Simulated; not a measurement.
# Relaxation around Ba on the Ca site in CaO

Ba on the Ca site in CaO, a crystal with space group Fm3̄m: charge state +1, in a supercell of 54 atoms whose total spin moment was set to 1 μB. The atoms were relaxed with r²SCAN.

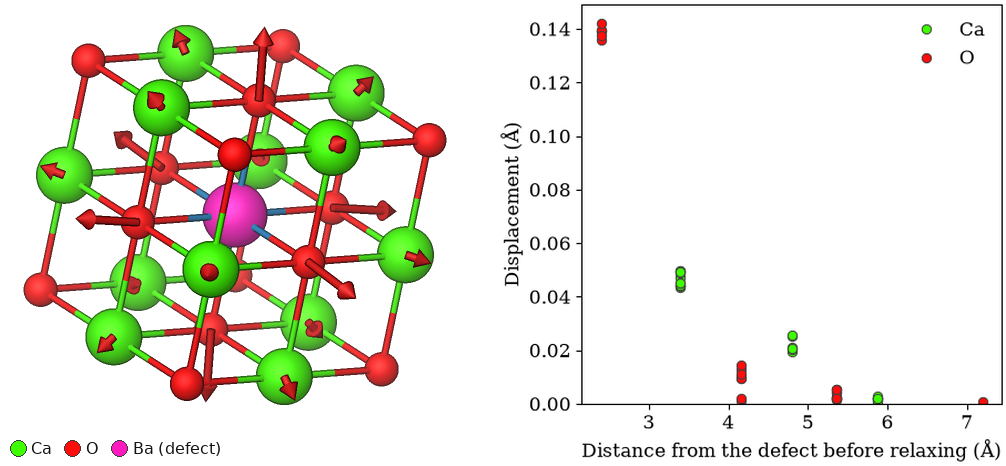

Left: the surroundings of the defect before relaxing, with arrows 11 times as long as the displacements. Right: how far each other atom moves.

The nearest neighbours of the Ba atom are six O. Their distance from it grows from 2.40 to 2.54 Å on average. The largest displacement of another atom is 0.14 Å; beyond 5.1 Å, half the shortest distance between a defect and its periodic image, no atom moves by more than 0.01 Å.

Measured cost: 6.1 min on 4 threads of Arm Neoverse V1, shared host (relaxation of atoms, r2SCAN, spin-polarised, BaCa26O27, 54 atoms, charge +1, k-mesh 1×1×1, cutoff 500 eV).
